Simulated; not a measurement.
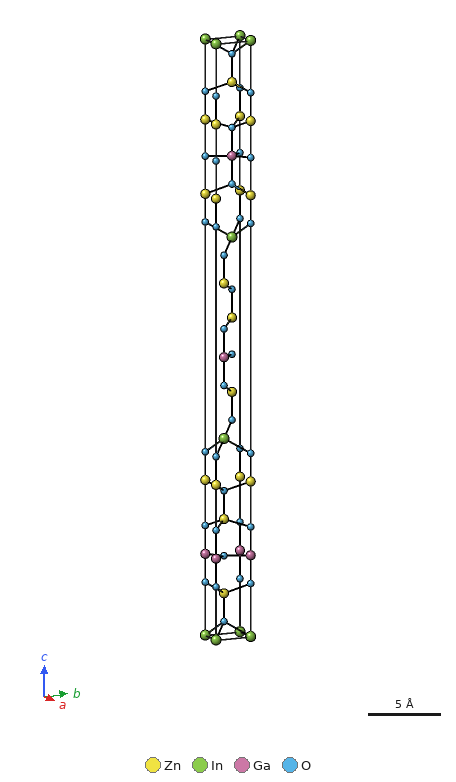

Fig. 1: The structure (ball-and-stick view of the cell 3 times as large as that of the calculation, set on its symmetry axes, seen slightly off an axis).

## Zn3InGaO6: single-point calculation

Zn3InGaO6 (R3m, 11 atoms in the cell), computed with DFT LDA, scalar-relativistic, plane waves, PAW, PAW set soft_1, no spin polarisation.

The structure derives from a Materials Project entry.

### Log
```
Warning: [file] the record states the generating functional pbe (its physics header spells it `PBE`), which answers neither for hamiltonian.xc's functional nor for the lda family's — results may be inconsistent (PPs are generated against a specific XC)
Warning: [file] the record states the generating functional pbe (its physics header spells it `PBE`), which answers neither for hamiltonian.xc's functional nor for the lda family's — results may be inconsistent (PPs are generated against a specific XC)
Warning: [file] the record states the generating functional pbe (its physics header spells it `PBE`), which answers neither for hamiltonian.xc's functional nor for the lda family's — results may be inconsistent (PPs are generated against a specific XC)
Warning: [file] the record states the generating functional pbe (its physics header spells it `PBE`), which answers neither for hamiltonian.xc's functional nor for the lda family's — results may be inconsistent (PPs are generated against a specific XC)
basis.fft_grid_basis auto: the FFT boxes are laid along the combinations [[1, 0, -1], [0, 1, -1], [0, 0, 1]] of the cell's own vectors, 3.337, 3.337 and 14.173 Å long. The dense box has 24×24×96 points. Along the cell's own vectors, as sized, it would have 96×96×96, 16.00 times as many. Of the 6 symmetry operations that the crystal satisfies within crystal.symmetry.tolerance (time reversal apart; of a slab, those that keep its plane) the dense box along the cell's own vectors carries 6, and the one as laid loses 4 of those. basis.fft_grid_basis: typed keeps the cell's own vectors: state it where this run's energies or levels are differenced outside the engine with another run's, or held beside a run that keeps those vectors.
Engine: dft, x86_64-unknown-linux-gnu
Pseudopotentials: kind: paw
Pseudopotential: Zn, paw, valence charge 12, recommended cutoff 420 eV (normal), [file]
Pseudopotential: In, paw, valence charge 13, recommended cutoff 420 eV (normal), [file]
Pseudopotential: Ga, paw, valence charge 13, recommended cutoff 420 eV (normal), [file]
Pseudopotential: O, paw, valence charge 6, recommended cutoff 420 eV (normal), [file]
Functional definition: SPW92
  exchange = slater_x
  correlation = pw_c
Crystal: 11 atoms, lattice volume = 135.410 Å³
Basis set: ecut = 420 eV, 2675 PW (Γ), FFT grids on a1−a3, a2−a3, a3
Bands: 60, of which v1, the nominal top of the filled ones, is band 49 counted from 1 (48 counted from 0)
Symmetry: 6 space group operations
Space group: R3m (ITA 160), of the structure as read, at distance tolerance 5.1e-5 Å
k-points: 32 of 216 (time reversal used)
Non-local potential: Zn, projectors of the file, l = 0: 2, l = 1: 2, l = 2: 3, l = 3: 1
Non-local potential: In, projectors of the file, l = 0: 2, l = 1: 2, l = 2: 2, l = 3: 1
Non-local potential: Ga, projectors of the file, l = 0: 2, l = 1: 2, l = 2: 3, l = 3: 1
Non-local potential: O, projectors of the file, l = 0: 2, l = 1: 2, l = 2: 1
PAW form: soft (Blöchl's): semilocal exchange-correlation on the pseudo side does not see the compensation charge
PAW frozen core: Zn, regenerated for the run's functional, and the local potential with it (the file was generated under x = pbe(κ = 0.804, μ = 0.2195149727645171), c = pbe(β = 0.06672455060314922))
PAW frozen core: In, regenerated for the run's functional, and the local potential with it (the file was generated under x = pbe(κ = 0.804, μ = 0.2195149727645171), c = pbe(β = 0.06672455060314922))
PAW frozen core: Ga, regenerated for the run's functional, and the local potential with it (the file was generated under x = pbe(κ = 0.804, μ = 0.2195149727645171), c = pbe(β = 0.06672455060314922))
PAW frozen core: O, regenerated for the run's functional, and the local potential with it (the file was generated under x = pbe(κ = 0.804, μ = 0.2195149727645171), c = pbe(β = 0.06672455060314922))
PAW one-centre angular grid: Zn, 590 points (default); XC on 64 Gauss nodes
PAW one-centre angular grid: In, 590 points (default); XC on 64 Gauss nodes
PAW one-centre angular grid: Ga, 590 points (default); XC on 64 Gauss nodes
PAW one-centre angular grid: O, 110 points (default); XC on 64 Gauss nodes
Initial density: superposition of atomic densities (chi_scale 0.1, normalization cell, long waves <1 % of neutral atoms (reshape's long-wave potential 1.00 eV rms, cloud 2.08 Å wide))
Initial wavefunctions: pseudopotential atomic-orbital guess
Functional: x = slater, c = lda
SCF iter   1: F=—  HF=-22239.695214 eV  |F-HF|=—  |Δ(HF+E_count)|=         —  Δρ=9.90e-2  dr2=8.42e0  ethr=3.10e-3  ⟨swp⟩=6.5  Hψ=7854  notcnv=0  defer=20
preconditioner: auto → Resta (q_TF=auto, 2.585 Å⁻¹)  ε∞=5.4  [insulator: Δε(μ)=0.323 eV  Ē_g=15.119 eV  σ=0.100 eV  W_gap=0.96  n_scr=46 (ndim 8)  ℏωp=31.6 eV  f_vac=0.003  D(μ)=0.02/eV (n_scr^D=0)  ε∞_Penn≈5.4]
SCF iter   2: F=—  HF=-22237.585480 eV  |F-HF|=—  |Δ(HF+E_count)|=    2.11e0  Δρ=3.09e-2  dr2=1.50e0  ethr=3.10e-3  ⟨swp⟩=2.8  Hψ=3893  notcnv=0  defer=158
SCF iter   3: F=—  HF=-22237.127240 eV  |F-HF|=—  |Δ(HF+E_count)|=   4.58e-1  Δρ=1.79e-2  dr2=6.32e-1  ethr=1.53e-3  ⟨swp⟩=2.0  Hψ=3428  notcnv=0  defer=176
SCF iter   4: F=—  HF=-22236.989155 eV  |F-HF|=—  |Δ(HF+E_count)|=   1.38e-1  Δρ=8.30e-3  dr2=1.07e-1  ethr=6.45e-4  ⟨swp⟩=2.8  Hψ=3153  notcnv=0  defer=176
SCF iter   5: F=—  HF=-22236.983111 eV  |F-HF|=—  |Δ(HF+E_count)|=   6.04e-3  Δρ=2.79e-3  dr2=1.42e-2  ethr=1.09e-4  ⟨swp⟩=2.2  Hψ=3529  notcnv=0  defer=170
SCF iter   6: F=—  HF=-22236.977448 eV  |F-HF|=—  |Δ(HF+E_count)|=   5.66e-3  Δρ=1.16e-3  dr2=2.36e-3  ethr=1.44e-5  ⟨swp⟩=2.0  Hψ=3235  notcnv=0  defer=106
automatic band count: iteration 6 solves 58 bands in place of 60: the levels show a gap, and the empty bands left out lie too high to hold charge; the band table lists the bands solved (type scf.n_extra_bands for more)
SCF iter   7: F=—  HF=-22236.977161 eV  |F-HF|=—  |Δ(HF+E_count)|=   2.87e-4  Δρ=5.77e-4  dr2=7.31e-4  ethr=2.41e-6  ⟨swp⟩=2.0  Hψ=2874  notcnv=0  defer=106
SCF iter   8: F=—  HF=-22236.977064 eV  |F-HF|=—  |Δ(HF+E_count)|=   9.70e-5  Δρ=2.87e-4  dr2=7.23e-5  ethr=7.46e-7  ⟨swp⟩=2.0  Hψ=3126  notcnv=0  defer=106
SCF iter   9: F=—  HF=-22236.977058 eV  |F-HF|=—  |Δ(HF+E_count)|=   5.64e-6  Δρ=1.50e-4  dr2=2.22e-5  ethr=7.38e-8  ⟨swp⟩=2.0  Hψ=2846  notcnv=0  defer=106
SCF iter  10: F=—  HF=-22236.977053 eV  |F-HF|=—  |Δ(HF+E_count)|=   4.98e-6  Δρ=3.70e-5  dr2=3.82e-6  ethr=2.27e-8  ⟨swp⟩=2.0  Hψ=2951  notcnv=0  defer=106
SCF iter  11: F=—  HF=-22236.977053 eV  |F-HF|=—  |Δ(HF+E_count)|=   5.95e-7  Δρ=1.68e-5  dr2=3.16e-7  ethr=3.90e-9  ⟨swp⟩=2.2  Hψ=2640  notcnv=0  defer=106
SCF iter  12: F=-22236.977053 eV  HF=-22236.977053 eV  |F-HF|=9.90e-9  |Δ(HF+E_count)|=   6.55e-9  Δρ=2.90e-6  dr2=1.75e-8  ethr=1.02e-10  ⟨swp⟩=11.7  Hψ=8464  notcnv=0
SCF 1 converged in 12 iterations: F = -22236.977053 eV  dr2 = 1.75e-8
  greatest PAW one-centre occupation: 0.998 electrons in one spin orbital (limit 2), on the Ga atom at site 4 (counted from 0), in its partial waves of l = 2
```

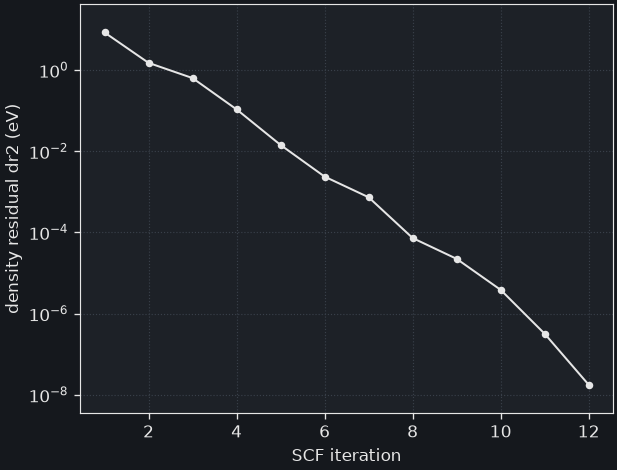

Fig. 2: Convergence of the self-consistent field: density residual dr2 against the SCF iteration. The residual falls at every step.

```
SCF converged after 12 iterations
Free energy (F): -22236.977053 eV
Harris-Foulkes:  -22236.977053 eV  (|F-HF|=9.90e-9)
Internal energy: -22236.977053 eV  (E = F + TS)
E sigma→0 (E₀):  -22236.977053 eV
Fermi energy:    7.325379 eV
--- Per-component energies (eV) ---
  E_band       = -11.883477
  E_kinetic    = 1771.000917
  E_local      = -10345.296519  (includes V_loc(G=0)·N_el)
  E_nonlocal   = 3053.177773
  E_hartree    = 4297.678446
  E_xc         = -852.045268
  E_vxc        = -834.589998  (∫ρ·V_xc dr)
  E_paw        = -12389.131923  (= ΣΔE_a)
  E_vpaw       = -2251.536911  (= ΣTr[D̂ρ^β])
  E_aug_tail   = 0.003525  (compensation charges beyond the density's cutoff)
  E_ewald      = -7779.629978
  E_core_change = 7.265975  (= ΣΔE_core)
  E_smearing   = -0.000000  (= −TS)
  E_closure    = 0.000000  (closes the sum)
  Σ components = -22236.977053   (vs F -22236.977053, Δ=0.00e0)
--- Forces (eV/Å), atoms counted from 1 ---
  atom   1  Zn     0.00000000     0.00000000     0.06432665
  atom   2  Zn     0.00000000    -0.00000000     0.06131524
  atom   3  Zn     0.00000000    -0.00000000    -0.04842425
  atom   4  In     0.00000000     0.00000000     0.03453370
  atom   5  Ga     0.00000000    -0.00000000    -0.03817131
  atom   6  O      0.00000000     0.00000000    -0.04096928
  atom   7  O      0.00000000    -0.00000000    -0.03118102
  atom   8  O      0.00000000    -0.00000000    -0.03191876
  atom   9  O      0.00000000     0.00000000    -0.04951922
  atom  10  O      0.00000000    -0.00000000    -0.02299937
  atom  11  O      0.00000000     0.00000000     0.10301665
  max |Σ_I F_I| component: 9.03e-6 eV/Å
--- Stress (GPa, compression-positive) ---
      -11.898775       0.000000       0.000000
        0.000000     -11.898775      -0.000000
        0.000000      -0.000000     -12.296656
  P = ⅓ Tr σ = -12.0314 GPa (-120.314 kbar)
--- Band table (eV; the first three rows and the last of 32) ---
  k-point 0: bands = ["-11.6788", "-10.5592", "-10.1948", "-10.0422", "-9.8025", "-9.3895", "-6.8518", "-6.8518", "-6.4378", "-6.4378", "-5.9355", "-5.7646", "-5.7646", "-5.6515", "-5.4129", "-5.4129", "1.2412", "1.4739", "1.6114", "1.6114", "1.6773", "1.6773", "1.7030", "1.7030", "1.8358", "1.9615", "2.5734", "2.5734", "2.6077", "2.6077", "2.7087", "2.7087", "2.8722", "4.0679", "4.1929", "4.1929", "4.7381", "5.0988", "5.5562", "5.5562", "6.0866", "6.0866", "6.4715", "6.4715", "6.4862", "6.6187", "6.6187", "6.8815", "6.8815", "7.7417", "9.6437", "9.8541", "11.4589", "11.8001", "12.3525", "15.8628", "16.4785", "16.6342"]
  k-point 1: bands = ["-11.5189", "-10.3810", "-10.0882", "-9.9862", "-9.7330", "-9.5075", "-6.7973", "-6.7950", "-6.4629", "-6.4414", "-5.9336", "-5.6850", "-5.6336", "-5.5774", "-5.4183", "-5.3406", "1.2909", "1.3875", "1.4931", "1.5908", "1.6921", "1.7215", "1.7640", "1.7976", "1.8055", "1.9941", "2.4555", "2.5634", "2.5668", "2.6042", "2.6502", "2.7074", "2.8134", "3.7258", "3.8703", "3.9464", "4.4237", "4.7756", "5.1950", "5.2448", "5.6224", "5.8209", "5.9994", "6.0728", "6.2130", "6.3788", "6.4731", "6.5182", "6.6992", "9.2327", "10.2779", "10.5892", "12.0229", "12.4549", "13.2876", "15.2775", "15.8379", "16.5776"]
  k-point 2: bands = ["-11.1754", "-10.0601", "-9.9296", "-9.8358", "-9.6834", "-9.5347", "-6.6766", "-6.5917", "-6.5141", "-6.4488", "-5.9799", "-5.6632", "-5.6008", "-5.4434", "-5.3431", "-4.8934", "0.3349", "1.3157", "1.4412", "1.5279", "1.8074", "1.8227", "1.9185", "1.9292", "2.0315", "2.0982", "2.3591", "2.4671", "2.5278", "2.5966", "2.6485", "2.7137", "2.7832", "3.3180", "3.3376", "3.5699", "3.8412", "3.9289", "4.2334", "4.6531", "4.9621", "5.3495", "5.5591", "5.6852", "5.7446", "6.0624", "6.1688", "6.3869", "6.4724", "11.2097", "11.4615", "11.7256", "12.6121", "13.2520", "14.2414", "14.9193", "15.2143", "15.4913"]
  k-point 31: bands = ["-11.6787", "-10.5643", "-10.1720", "-10.0566", "-9.8098", "-9.3855", "-6.8518", "-6.8518", "-6.4377", "-6.4377", "-5.9360", "-5.7646", "-5.7646", "-5.6511", "-5.4129", "-5.4129", "1.2757", "1.4646", "1.6115", "1.6115", "1.6740", "1.6772", "1.6772", "1.7033", "1.7033", "2.1396", "2.5752", "2.5752", "2.6051", "2.6051", "2.7095", "2.7095", "2.8291", "4.1384", "4.1928", "4.1928", "4.4605", "5.5582", "5.5582", "5.5970", "6.0093", "6.0822", "6.0822", "6.4755", "6.4755", "6.6191", "6.6191", "6.8804", "6.8804", "8.4456", "8.6209", "10.6267", "11.1707", "11.7469", "12.4252", "15.8034", "16.5962", "16.6341"]
```

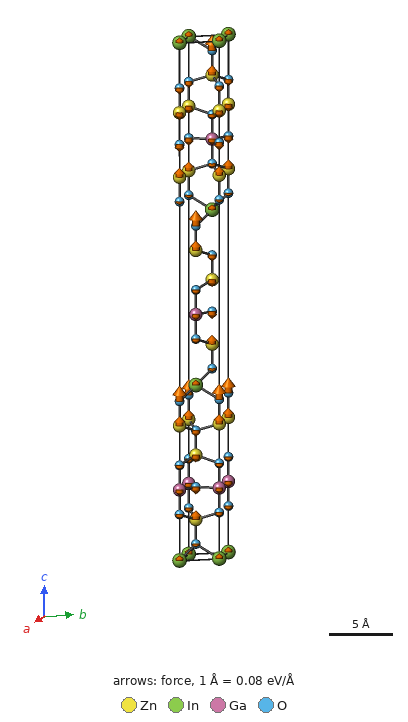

Fig. 3: Forces on the atoms as orange arrows (ball-and-stick view of the cell 3 times as large as that of the calculation, set on its symmetry axes, seen slightly off an axis). The largest act on O11 (0.10 eV/Å); Zn1, Zn2 (0.06 eV/Å); O9 (0.05 eV/Å); Zn3 (0.05 eV/Å), among others. Atoms are counted from 1 in the order of the input and aren't labelled in the picture. The geometry is not a stationary point of this energy.

The run was set up as follows.

### Input
```yaml
crystal:
  lattice:
    - [1.6684887915, 0.9633024529, 14.0415186063]
    - [-1.6684887915, 0.9633024529, 14.0415186063]
    - [0.0, -1.9266049058, 14.0415186063]
  atoms:
    - { symbol: Zn, position: [0.26097, 0.26097, 0.26097] }
    - { symbol: Zn, position: [0.741115, 0.741115, 0.741115] }
    - { symbol: Zn, position: [0.865727, 0.865727, 0.865727] }
    - { symbol: In, position: [0.000896, 0.000896, 0.000896] }
    - { symbol: Ga, position: [0.137173, 0.137173, 0.137173] }
    - { symbol: O, position: [0.913205, 0.913205, 0.913205] }
    - { symbol: O, position: [0.089752, 0.089752, 0.089752] }
    - { symbol: O, position: [0.184721, 0.184721, 0.184721] }
    - { symbol: O, position: [0.804268, 0.804268, 0.804268] }
    - { symbol: O, position: [0.693896, 0.693896, 0.693896] }
    - { symbol: O, position: [0.308279, 0.308279, 0.308279] }
basis:
  ecutwfc: 420
kpoints:
  mp_grid: { grid: [6, 6, 6] }
hamiltonian:
  xc: lda
  pseudopotentials: { kind: paw, paw: { folder: soft_1 } }
scf:
  occupations: { method: gaussian, width: 0.1 }
output:
  forces: true
  stress: true
  eigenvalues: true
```

Command:
```bash
dft run input.yaml --threads 4 --pin off --max-ram 8192MiB --backend cpu --events-out ev --progress --plain --runs-dir out
```

### Results in brief

```tsv
quantity	value
outcome	converged
space group (tolerance 0.01 Å)	R3m (160)
electrons treated	98
free energy	−22236.9771 eV
Fermi energy	7.325 eV
gap on the k-point mesh	0.86 eV
pressure	−12.03 GPa
largest force (length of the vector)	0.103 eV/Å
hardware	4 threads of Intel Xeon (Granite Rapids), 64 GiB of memory available, shared host
wall time	4.4 s (CPU time 17 s)
peak memory	0.63 GiB
```

The program warns: the PAW datasets were made with another functional. The cell is under a tension of 12.0 GPa at this level, so it is not at its equilibrium volume.
